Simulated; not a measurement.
# Geometry relaxation of C (part 1 of 3)

System: C (slab, 21 atoms in the cell).
Method: DFT PBE, scalar-relativistic, plane waves, PAW, PAW set soft_1, no spin polarisation.

The structure derives from a Materials Project entry. The input holds or restrains some coordinates. Figures and captions count atoms from 1; the log counts them from 0 in places.

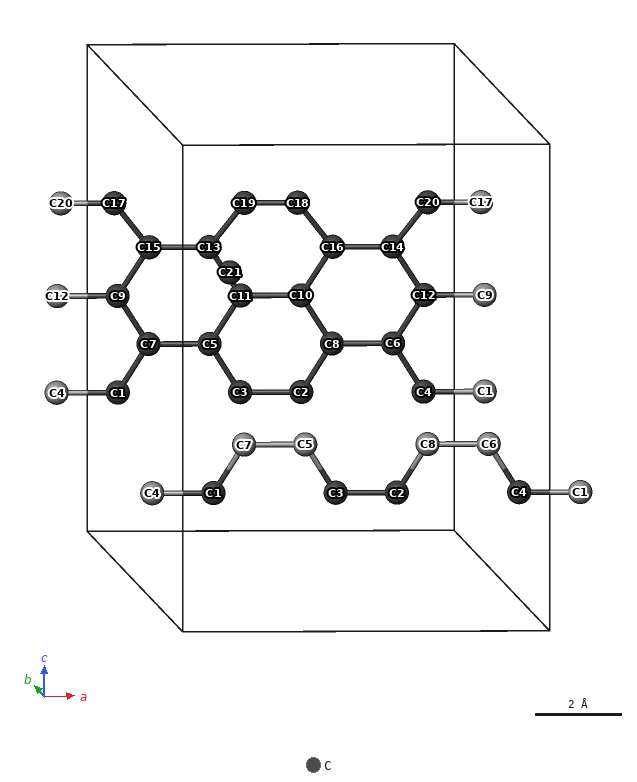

The input geometry (ball-and-stick view of the cell of the calculation, with the vacuum cut short, seen slightly off an axis; neighbours outside the cell are drawn fainter; atoms are numbered from 1 in the order of the input).

Key numbers:

- outcome: converged under the restraints of the input
- electrons treated: 84
- free energy: −5242.9222 eV
- work function, top face: 5.54 eV
- work function, bottom face: 6.10 eV
- Fermi energy: −4.217 eV
- gap on the k-point mesh: 0.09 eV
- final volume: 1491.91 Å³
- work function (upper face): 5.54 eV
- largest force (length of the vector) at the end, held atoms and coordinates included: 6.972 eV/Å
- hardware: 4 threads of Intel Xeon (Granite Rapids), 32 GiB of memory available, shared host
- wall time: 1.7 min (CPU time 6.5 min)
- peak memory: 2.3 GiB

The input:
```yaml
crystal:
  lattice:
    - [8.5436715397, 0.0, 0.0]
    - [-2.1359178849, 8.6110540261, 0.0]
    - [0.0, 0.0, 20.2788007832]
  atoms:
    - { symbol: C, position: [0.0782061927, 0.9794914374, 0.1972503228] }
    - { symbol: C, position: [0.5782061927, 0.9794914374, 0.1972503228] }
    - { symbol: C, position: [0.411539526, 0.9794914374, 0.1972503228] }
    - { symbol: C, position: [0.911539526, 0.9794914374, 0.1972503228] }
    - { symbol: C, position: [0.3230790521, 0.9589828749, 0.2574344515] }
    - { symbol: C, position: [0.8230790521, 0.9589828749, 0.2574344515] }
    - { symbol: C, position: [0.1564123854, 0.9589828749, 0.2574344515] }
    - { symbol: C, position: [0.6564123854, 0.9589828749, 0.2574344515] }
    - { symbol: C, position: [0.066902114, 0.938382821, 0.3175270363] }
    - { symbol: C, position: [0.566902114, 0.938382821, 0.3175270363] }
    - { symbol: C, position: [0.4022889475, 0.9383826198, 0.3175270428] }
    - { symbol: C, position: [0.9022889475, 0.9383826198, 0.3175270428] }
    - { symbol: C, position: [0.3111130272, 0.9176686575, 0.3778997954] }
    - { symbol: C, position: [0.8111130272, 0.9176686575, 0.3778997954] }
    - { symbol: C, position: [0.147720969, 0.9176686633, 0.3778997232] }
    - { symbol: C, position: [0.647720969, 0.9176686633, 0.3778997232] }
    - { symbol: C, position: [0.0473696781, 0.898795472, 0.4329048592] }
    - { symbol: C, position: [0.5473696781, 0.898795472, 0.4329048592] }
    - { symbol: C, position: [0.402026149, 0.898794767, 0.432905322] }
    - { symbol: C, position: [0.902026149, 0.898794767, 0.432905322] }
    - { symbol: C, position: [0.2973696781, 1.648795472, 0.3800098444] }
basis:
  ecutwfc: 420
kpoints:
  mp_grid: { grid: [4, 3, 1] }
hamiltonian:
  xc: pbe
  pseudopotentials: { kind: paw, paw: { folder: soft_1 } }
scf:
  occupations: { method: gaussian, width: 0.1 }
output:
  forces: true
  eigenvalues: true
relax:
  adjacent_minimum: "off"
  f_tol: 0.025
  max_steps: 16
  constraints:
    - { sites: [0, 1, 2, 3, 4, 5, 6, 7, 8, 9, 10, 11, 12, 13, 14, 15, 16, 17, 18, 19] }
    - { sites: [20], fix: xy }
efield:
  axis: 3
  dipole_correction: true
  ramp_width: 0.04
```

Launched with:
```bash
dft run input.yaml --threads 4 --pin off --max-ram 12288MiB --backend cpu --events-out ev --progress --plain --runs-dir out
```

The program's output:
```
Engine: dft, x86_64-unknown-linux-gnu
Pseudopotentials: kind: paw
Pseudopotential: C, paw, valence charge 4, recommended cutoff 420 eV (normal), [file]
Functional definition: PBE
  parameter kappa = 0.804
  parameter beta = 0.06672455060314922
  exchange = pbe_x(kappa = kappa, mu = beta*pi^2/3)
  correlation = pbe_c(beta = beta)
Crystal: 21 atoms, lattice volume = 1491.912 Å³
Basis set: ecut = 420 eV, 29123 PW (Γ), exchange–correlation on 120×120×288 points (8 copies of the dense FFT grid, shifted against one another)
Bands: 63, of which v1, the nominal top of the filled ones, is band 42 counted from 1 (41 counted from 0)
Symmetry: 1 space group operations
Space group: P1 (ITA 1), of the structure as read, at distance tolerance 1.1e-4 Å
k-points: 7 of 12 (time reversal used)
Non-local potential: C, projectors of the file, l = 0: 2, l = 1: 2, l = 2: 1
PAW form: soft (Blöchl's): semilocal exchange-correlation on the pseudo side does not see the compensation charge
PAW one-centre angular grid: C, 110 points (default); XC on 64 Gauss nodes
Initial density: superposition of atomic densities (neutral atoms: chi_scale 0, normalization atom)
Initial wavefunctions: pseudopotential atomic-orbital guess
Functional: x = pbe(κ = 0.804, μ = 0.2195149727645171), c = pbe(β = 0.06672455060314922)
SCF iter   1: F=—  HF=-5258.729535 eV  |F-HF|=—  |Δ(HF+E_count)|=         —  Δρ=4.99e-2  dr2=5.90e1  ethr=3.10e-3  p=0.000 e·Å  D=1.31e-7 V/Å  ΔV_dip=-0.00 eV  dr2_dipole=1.34e0  V_vac-E_F(+/−)=7.76/7.76 eV  ⟨swp⟩=14.3  Hψ=3207  notcnv=0  defer=34
efield: sawtooth ramp at fractional position 0.7951 (placed from the atoms, in the widest stretch of the axis that holds none; the zero of the levels goes with the place), width 0.0400; the density the first Hamiltonian is built on has a dipole p = 0.000 e·Å; the dipole correction subtracts the counter field D = 1.31e-7 V/Å, which shifts the + side's vacuum level by -0.00 eV against the − side's; the planar-averaged density in the ramp window peaks in size at 2.8e-7 e/Å³
preconditioner: auto → LDOS  [insulator: Δε(μ)=0.110 eV  Ē_g=12.075 eV  σ=0.100 eV  W_gap=0.55  n_scr=118 (ndim 8)  ℏωp=8.2 eV  f_vac=0.761  D(μ)=5.61/eV (n_scr^D=16)  ε∞_Penn≈1.5  β→1.0]
SCF iter   2: F=—  HF=-5281.114695 eV  |F-HF|=—  |Δ(HF+E_count)|=    2.24e1  Δρ=7.26e-2  dr2=2.28e2  ethr=3.10e-3  p=1.188 e·Å  D=1.44e-1 V/Å  ΔV_dip=-2.92 eV  dr2_dipole=1.30e1  V_vac-E_F(+/−)=3.78/6.70 eV  ⟨swp⟩=4.7  Hψ=1248  notcnv=0  defer=93  recentre
SCF iter   3: F=—  HF=-5251.862427 eV  |F-HF|=—  |Δ(HF+E_count)|=    2.93e1  Δρ=3.23e-2  dr2=4.39e1  ethr=3.10e-3  p=0.277 e·Å  D=3.36e-2 V/Å  ΔV_dip=-0.68 eV  dr2_dipole=1.84e0  V_vac-E_F(+/−)=6.02/6.70 eV  ⟨swp⟩=4.3  Hψ=1170  notcnv=0  defer=91
SCF iter   4: F=—  HF=-5242.879749 eV  |F-HF|=—  |Δ(HF+E_count)|=    8.98e0  Δρ=1.45e-2  dr2=7.37e0  ethr=3.10e-3  p=0.503 e·Å  D=6.10e-2 V/Å  ΔV_dip=-1.24 eV  dr2_dipole=2.00e-1  V_vac-E_F(+/−)=4.90/6.14 eV  ⟨swp⟩=4.0  Hψ=953  notcnv=0  defer=94
SCF iter   5: F=—  HF=-5244.732178 eV  |F-HF|=—  |Δ(HF+E_count)|=    1.85e0  Δρ=3.03e-2  dr2=4.68e1  ethr=3.10e-3  p=0.450 e·Å  D=5.46e-2 V/Å  ΔV_dip=-1.11 eV  dr2_dipole=2.17e0  V_vac-E_F(+/−)=6.04/7.14 eV  ⟨swp⟩=2.9  Hψ=802  notcnv=0  defer=81  recentre
SCF iter   6: F=—  HF=-5244.275783 eV  |F-HF|=—  |Δ(HF+E_count)|=   4.56e-1  Δρ=2.07e-2  dr2=2.10e1  ethr=3.10e-3  p=0.335 e·Å  D=4.07e-2 V/Å  ΔV_dip=-0.83 eV  dr2_dipole=7.79e-1  V_vac-E_F(+/−)=4.98/5.80 eV  ⟨swp⟩=3.0  Hψ=754  notcnv=0  defer=93
SCF iter   7: F=—  HF=-5242.561344 eV  |F-HF|=—  |Δ(HF+E_count)|=    1.71e0  Δρ=9.82e-3  dr2=4.44e0  ethr=3.10e-3  p=0.353 e·Å  D=4.28e-2 V/Å  ΔV_dip=-0.87 eV  dr2_dipole=1.85e-1  V_vac-E_F(+/−)=5.13/6.00 eV  ⟨swp⟩=2.3  Hψ=559  notcnv=0  defer=90
SCF iter   8: F=—  HF=-5242.480700 eV  |F-HF|=—  |Δ(HF+E_count)|=   8.06e-2  Δρ=7.91e-3  dr2=2.39e0  ethr=3.10e-3  p=0.349 e·Å  D=4.23e-2 V/Å  ΔV_dip=-0.86 eV  dr2_dipole=1.15e-1  V_vac-E_F(+/−)=5.46/6.32 eV  ⟨swp⟩=2.0  Hψ=374  notcnv=0  defer=90
SCF iter   9: F=—  HF=-5242.409873 eV  |F-HF|=—  |Δ(HF+E_count)|=   7.08e-2  Δρ=2.34e-3  dr2=2.78e-1  ethr=2.84e-3  p=0.334 e·Å  D=4.05e-2 V/Å  ΔV_dip=-0.82 eV  dr2_dipole=1.70e-2  V_vac-E_F(+/−)=5.35/6.18 eV  ⟨swp⟩=1.0  Hψ=511  notcnv=0  defer=89
SCF iter  10: F=—  HF=-5242.407184 eV  |F-HF|=—  |Δ(HF+E_count)|=   2.69e-3  Δρ=2.48e-3  dr2=2.49e-1  ethr=3.31e-4  p=0.325 e·Å  D=3.94e-2 V/Å  ΔV_dip=-0.80 eV  dr2_dipole=1.57e-2  V_vac-E_F(+/−)=5.36/6.16 eV  ⟨swp⟩=1.0  Hψ=351  notcnv=0  defer=90
SCF iter  11: F=—  HF=-5242.406640 eV  |F-HF|=—  |Δ(HF+E_count)|=   5.44e-4  Δρ=2.35e-3  dr2=2.40e-1  ethr=2.97e-4  p=0.317 e·Å  D=3.84e-2 V/Å  ΔV_dip=-0.78 eV  dr2_dipole=1.38e-2  V_vac-E_F(+/−)=5.38/6.16 eV  ⟨swp⟩=1.0  Hψ=351  notcnv=0  defer=90
SCF iter  12: F=—  HF=-5242.406620 eV  |F-HF|=—  |Δ(HF+E_count)|=   2.04e-5  Δρ=2.34e-3  dr2=2.49e-1  ethr=2.86e-4  p=0.312 e·Å  D=3.79e-2 V/Å  ΔV_dip=-0.77 eV  dr2_dipole=1.31e-2  V_vac-E_F(+/−)=5.38/6.15 eV  ⟨swp⟩=1.0  Hψ=351  notcnv=0  defer=90
SCF iter  13: F=—  HF=-5242.400924 eV  |F-HF|=—  |Δ(HF+E_count)|=   5.70e-3  Δρ=7.56e-4  dr2=2.38e-2  ethr=2.86e-4  p=0.308 e·Å  D=3.74e-2 V/Å  ΔV_dip=-0.76 eV  dr2_dipole=1.33e-3  V_vac-E_F(+/−)=5.36/6.12 eV  ⟨swp⟩=1.0  Hψ=351  notcnv=0  defer=90
SCF iter  14: F=—  HF=-5242.400712 eV  |F-HF|=—  |Δ(HF+E_count)|=   2.12e-4  Δρ=5.48e-4  dr2=1.36e-2  ethr=2.83e-5  p=0.305 e·Å  D=3.69e-2 V/Å  ΔV_dip=-0.75 eV  dr2_dipole=6.83e-4  V_vac-E_F(+/−)=5.35/6.10 eV  ⟨swp⟩=1.0  Hψ=351  notcnv=0  defer=90
SCF iter  15: F=—  HF=-5242.400393 eV  |F-HF|=—  |Δ(HF+E_count)|=   3.18e-4  Δρ=1.55e-4  dr2=9.19e-4  ethr=1.62e-5  p=0.305 e·Å  D=3.70e-2 V/Å  ΔV_dip=-0.75 eV  dr2_dipole=3.42e-5  V_vac-E_F(+/−)=5.35/6.10 eV  ⟨swp⟩=1.0  Hψ=351  notcnv=0  defer=90
SCF iter  16: F=-5242.400364 eV  HF=-5242.400370 eV  |F-HF|=5.37e-6  |Δ(HF+E_count)|=   2.37e-5  Δρ=2.23e-5  dr2=1.03e-5  ethr=1.86e-8  p=0.305 e·Å  D=3.70e-2 V/Å  ΔV_dip=-0.75 eV  dr2_dipole=7.86e-9  V_vac-E_F(+/−)=5.35/6.10 eV  ⟨swp⟩=29.4  Hψ=3613  notcnv=0
SCF 1 converged in 16 iterations: F = -5242.400364 eV  dr2 = 1.03e-5
  greatest PAW one-centre occupation: 0.774 electrons in one spin orbital (limit 2), on the C atom at site 20 (counted from 0), in its partial waves of l = 0
relax step   1: F+E_penalty+E_count = -5242.40036445 eV  Δ(F+E_penalty+E_count) = +0.000e0 eV  max|allowed force component| = 6.753e-1 eV/Å  Δτ_max = 0.0000 Å  (16 SCF iters, dr2 threshold 1.56e-5 eV, accepted)
Initial density: handed on by an earlier stage of this run
Initial wavefunctions: those handed on with the density
iter 1 solved again at ethr=1.17e-4 eV; its pass at ethr=3.10e-3 eV (dr2=9.86e-2 eV) is discarded
SCF iter   1: F=—  HF=-5242.536792 eV  |F-HF|=—  |Δ(HF+E_count)|=         —  Δρ=3.77e-3  dr2=1.02e-1  ethr=1.17e-4  p=0.305 e·Å  D=3.70e-2 V/Å  ΔV_dip=-0.75 eV  dr2_dipole=3.64e-3  V_vac-E_F(+/−)=5.37/6.12 eV  ⟨swp⟩=1.0  Hψ=1285  notcnv=0  defer=81
efield: sawtooth ramp at fractional position 0.7951 (handed on by an earlier solve), width 0.0400; the density the first Hamiltonian is built on has a dipole p = 0.305 e·Å; the dipole correction subtracts the counter field D = 3.70e-2 V/Å, which shifts the + side's vacuum level by -0.75 eV against the − side's; the planar-averaged density in the ramp window peaks in size at 4.4e-7 e/Å³
preconditioner: auto → LDOS  [metal: Δε(μ)=0.046 eV  Ē_g=11.676 eV  σ=0.100 eV  W_gap=0.26  n_scr=118 (ndim 8)  ℏωp=8.8 eV  f_vac=0.781  D(μ)=10.54/eV (n_scr^D=36)  β→1.0]
SCF iter   2: F=—  HF=-5242.553205 eV  |F-HF|=—  |Δ(HF+E_count)|=   1.64e-2  Δρ=4.31e-3  dr2=4.40e-1  ethr=1.17e-4  p=0.292 e·Å  D=3.55e-2 V/Å  ΔV_dip=-0.72 eV  dr2_dipole=1.85e-2  V_vac-E_F(+/−)=5.44/6.16 eV  ⟨swp⟩=2.0  Hψ=563  notcnv=0  defer=81  recentre
SCF iter   3: F=—  HF=-5242.534282 eV  |F-HF|=—  |Δ(HF+E_count)|=   1.89e-2  Δρ=1.18e-3  dr2=2.48e-2  ethr=1.17e-4  p=0.295 e·Å  D=3.58e-2 V/Å  ΔV_dip=-0.73 eV  dr2_dipole=1.64e-3  V_vac-E_F(+/−)=5.39/6.12 eV  ⟨swp⟩=2.0  Hψ=493  notcnv=0  defer=81
SCF iter   4: F=—  HF=-5242.535819 eV  |F-HF|=—  |Δ(HF+E_count)|=   1.54e-3  Δρ=7.57e-4  dr2=4.39e-3  ethr=2.95e-5  p=0.289 e·Å  D=3.51e-2 V/Å  ΔV_dip=-0.71 eV  dr2_dipole=2.41e-6  V_vac-E_F(+/−)=5.39/6.10 eV  ⟨swp⟩=1.3  Hψ=356  notcnv=0  defer=81
SCF iter   5: F=—  HF=-5242.535485 eV  |F-HF|=—  |Δ(HF+E_count)|=   3.33e-4  Δρ=1.54e-4  dr2=2.61e-4  ethr=5.22e-6  p=0.290 e·Å  D=3.51e-2 V/Å  ΔV_dip=-0.71 eV  dr2_dipole=4.50e-7  V_vac-E_F(+/−)=5.39/6.10 eV  ⟨swp⟩=1.0  Hψ=354  notcnv=0  defer=81
SCF iter   6: F=—  HF=-5242.535638 eV  |F-HF|=—  |Δ(HF+E_count)|=   1.53e-4  Δρ=1.25e-4  dr2=1.57e-4  ethr=3.11e-7  p=0.290 e·Å  D=3.52e-2 V/Å  ΔV_dip=-0.71 eV  dr2_dipole=2.19e-6  V_vac-E_F(+/−)=5.39/6.10 eV  ⟨swp⟩=2.0  Hψ=603  notcnv=0  defer=81
SCF iter   7: F=—  HF=-5242.535635 eV  |F-HF|=—  |Δ(HF+E_count)|=   2.99e-6  Δρ=6.21e-5  dr2=3.11e-5  ethr=1.87e-7  p=0.290 e·Å  D=3.52e-2 V/Å  ΔV_dip=-0.71 eV  dr2_dipole=1.63e-7  V_vac-E_F(+/−)=5.39/6.10 eV  ⟨swp⟩=1.0  Hψ=354  notcnv=0  defer=81
SCF iter   8: F=-5242.535637 eV  HF=-5242.535637 eV  |F-HF|=1.98e-7  |Δ(HF+E_count)|=   2.29e-6  Δρ=8.96e-6  dr2=1.66e-6  ethr=3.39e-8  p=0.290 e·Å  D=3.52e-2 V/Å  ΔV_dip=-0.71 eV  dr2_dipole=1.17e-8  V_vac-E_F(+/−)=5.39/6.10 eV  ⟨swp⟩=16.4  Hψ=2294  notcnv=0
SCF 2 converged in 8 iterations: F = -5242.535637 eV  dr2 = 1.66e-6
[... from here on the iterations of each SCF are left out, up to the last one ...]
```
